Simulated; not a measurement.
# CuC₂₄: single-point calculation (part 1 of 4)

System: CuC₂₄ (slab, 25 atoms in the cell).
Method: DFT PBE+D3(BJ), scalar-relativistic, plane waves, PAW, PAW set soft_1, spin-polarised.

The structure derives from an entry of the Crystallography Open Database. Figures and captions count atoms from 1; the log counts them from 0 in places.

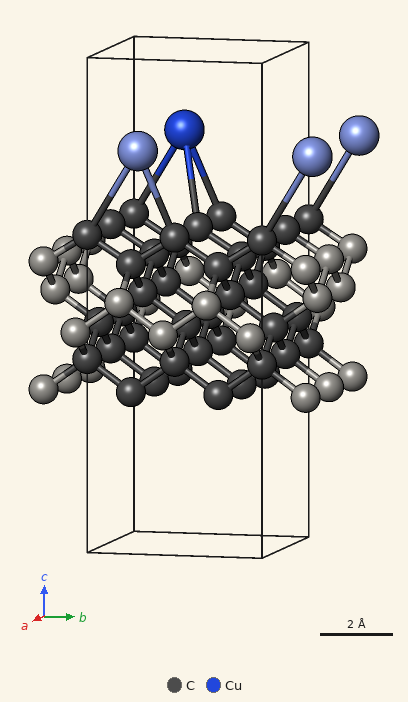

**Figure 1.** The structure (ball-and-stick view of the cell of the calculation, with the vacuum cut short, seen slightly off an axis; neighbours outside the cell are drawn fainter). An atom can appear more than once, as a periodic image.

## Input
```yaml
crystal:
  lattice:
    - [5.0304222913, 0.0, 0.0]
    - [0.0, 5.0304222913, 0.0]
    - [0.0, 0.0, 21.6671833755]
  atoms:
    - { symbol: C, position: [0.0, 0.25, 0.184610982] }
    - { symbol: C, position: [0.0, 0.75, 0.184610982] }
    - { symbol: C, position: [0.5, 0.25, 0.184610982] }
    - { symbol: C, position: [0.5, 0.75, 0.184610982] }
    - { symbol: C, position: [0.0, 0.0, 0.2256528384] }
    - { symbol: C, position: [0.0, 0.5, 0.2256528384] }
    - { symbol: C, position: [0.5, 0.0, 0.2256528384] }
    - { symbol: C, position: [0.5, 0.5, 0.2256528384] }
    - { symbol: C, position: [0.25, 0.0, 0.2666946948] }
    - { symbol: C, position: [0.25, 0.5, 0.2666946948] }
    - { symbol: C, position: [0.75, 0.0, 0.2666946948] }
    - { symbol: C, position: [0.75, 0.5, 0.2666946948] }
    - { symbol: C, position: [0.25, 0.25, 0.3069391794] }
    - { symbol: C, position: [0.25, 0.75, 0.3069391794] }
    - { symbol: C, position: [0.75, 0.25, 0.3069391794] }
    - { symbol: C, position: [0.75, 0.75, 0.3069391794] }
    - { symbol: C, position: [0.0, 0.25, 0.3500647784] }
    - { symbol: C, position: [0.0, 0.75, 0.3500647784] }
    - { symbol: C, position: [0.5, 0.25, 0.3500647784] }
    - { symbol: C, position: [0.5, 0.75, 0.3500647784] }
    - { symbol: C, position: [0.0, 0.0, 0.3861684849] }
    - { symbol: C, position: [0.0, 0.5, 0.3861684849] }
    - { symbol: C, position: [0.5, 0.0, 0.3861684849] }
    - { symbol: C, position: [0.5, 0.5, 0.3861684849] }
    - { symbol: Cu, position: [0.1666666667, 0.3333333333, 0.5015503486], spin: 1.0 }
basis:
  ecutwfc: 420
kpoints:
  mp_grid: { grid: [5, 5, 1] }
hamiltonian:
  xc: pbe
  pseudopotentials: { kind: paw, paw: { folder: soft_1 } }
  dispersion: d3bj
scf:
  occupations: { method: gaussian, width: 0.05 }
output:
  forces: true
  eigenvalues: true
  populations: true
magnetization:
  spin_polarized: true
efield:
  axis: 3
  dipole_correction: true
  ramp_width: 0.04
```

Run on 2 threads of Arm Neoverse N1, 98 GiB of memory available, shared host.

Launched with:
```bash
dft run input.yaml --threads 2 --pin off --max-ram 6144MiB --backend cpu --events-out ev --progress --plain --runs-dir out
```

## The program's output
```
Engine: dft, aarch64-unknown-linux-gnu
Pseudopotentials: kind: paw
Pseudopotential: C, paw, valence charge 4, recommended cutoff 420 eV (normal), [file]
Pseudopotential: Cu, paw, valence charge 19, recommended cutoff 420 eV (normal), [file]
Functional definition: PBE
  parameter kappa = 0.804
  parameter beta = 0.06672455060314922
  exchange = pbe_x(kappa = kappa, mu = beta*pi^2/3)
  correlation = pbe_c(beta = beta)
Crystal: 25 atoms, lattice volume = 548.291 Å³
Basis set: ecut = 420 eV, 10741 PW (Γ), exchange–correlation on 72×72×300 points (8 copies of the dense FFT grid, shifted against one another)
Bands: 83, of which v1, the nominal top of the filled ones, is band 58 counted from 1 (57 counted from 0)
Symmetry: 1 space group operations
k-points: 13 of 25 (time reversal used)
Non-local potential: C, projectors of the file, l = 0: 2, l = 1: 2, l = 2: 1
Non-local potential: Cu, projectors of the file, l = 0: 3, l = 1: 2, l = 2: 3, l = 3: 1
PAW form: soft (Blöchl's): semilocal exchange-correlation on the pseudo side does not see the compensation charge
PAW one-centre angular grid: C, 110 points (default); XC on 64 Gauss nodes
PAW one-centre angular grid: Cu, 590 points (default); XC on 64 Gauss nodes
Initial density: superposition of atomic densities (neutral atoms: chi_scale 0, normalization atom)
Starting moments: Σ|m| = 1 μB on 1 of 25 sites
Initial wavefunctions: pseudopotential atomic-orbital guess
Functional: x = pbe(κ = 0.804, μ = 0.2195149727645171), c = pbe(β = 0.06672455060314922)
```
